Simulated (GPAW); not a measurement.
# The crystal structure of YZn

YZn (space group Pm3̄m, No. 221), with a = 3.472 Å. The picture shows the structure after relaxing cell and atoms with LDA in GPAW.

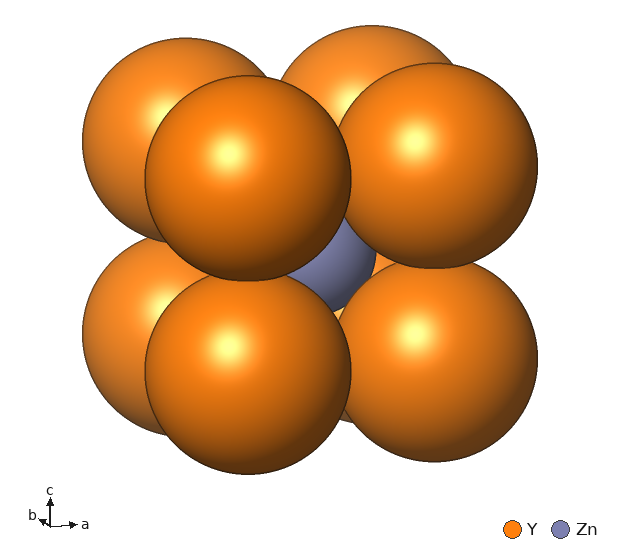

Balls are drawn so that nearest neighbours touch.

Around each Y lie eight Zn and six Y, eight at 3.01 Å and six at 3.47 Å. Each Zn has eight Y neighbours, 3.01 Å away, at the corners of a regular cube.

With 1 formula unit in a cell of 41.9 Å³ the density is 6.12 g/cm³. The relaxed cell's volume is 8.0 % smaller than the measured one.

Cost of the run (GPAW, relaxation, LDA, YZn, 2 atoms, k-mesh 9×9×9, cutoff 700 eV): 84 s of wall time on 4 MPI ranks of Intel Xeon at 2.50GHz (Skylake/Cascade Lake), shared host.
